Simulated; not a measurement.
# CsSnBr₃: valence photoemission at five photon energies

CsSnBr₃, cubic, space group Pm3̄m (No. 221), a = 5.839 Å. Computed with LDA (a plane-wave cutoff of 420 eV and 4 × 4 × 4 k-points); the density of states was taken on 8 × 8 × 8 k-points. Each shell's density of states is weighted with its atomic cross section and its angular factor (unpolarised light, analyser at 90°) and broadened (Gaussian of 0.3 eV, Lorentzian of 0.1 eV growing by 0.03 eV per eV of depth).

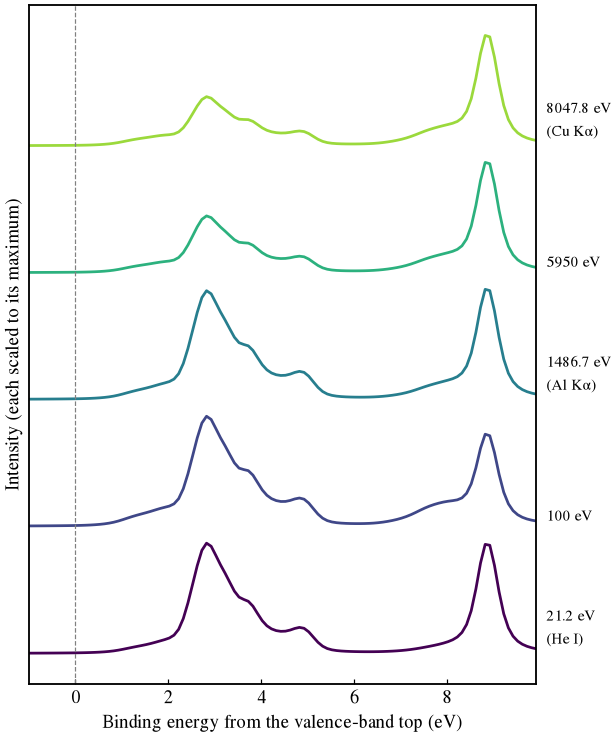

Shares of the plotted intensity:

| photon energy | Br 4p (%) | Cs 5p (%) | Sn 5s (%) |
| --- | --- | --- | --- |
| 21.2 eV (He I) | 68 | 31 | 0 |
| 100 eV | 61 | 23 | 9 |
| 1486.7 eV (Al Kα) | 62 | 28 | 5 |
| 5950 eV | 44 | 40 | 10 |
| 8047.8 eV (Cu Kα) | 40 | 42 | 12 |

Sn 5s gives 0 % of the plotted intensity at 21.2 eV and 12 % at 8047.8 eV. Other strong lines lie outside the plot: Br 4s at 15.2 eV (with 100, 1486.7, 5950 and 8047.8 eV photons) and Sn 4d at 22.0 eV (with 100, 1486.7, 5950 and 8047.8 eV photons). Measured levels of such inner shells lie deeper. Spin–orbit coupling, left out here, splits the Sn 4d line.

The levels are Kohn–Sham ones, so measured peaks can lie elsewhere, and satellites and background are missing. Spin–orbit coupling is left out; it splits the Cs 5p level in two, over 1 eV apart.

The run (SCF, bands and DOS, LDA, CsSnBr3, 5 atoms, k-mesh 4×4×4, cutoff 420 eV, dense mesh 8×8×8) took 4.8 s on 4 threads of Intel Xeon Platinum 8581C at 2.30GHz (Emerald Rapids), shared host.
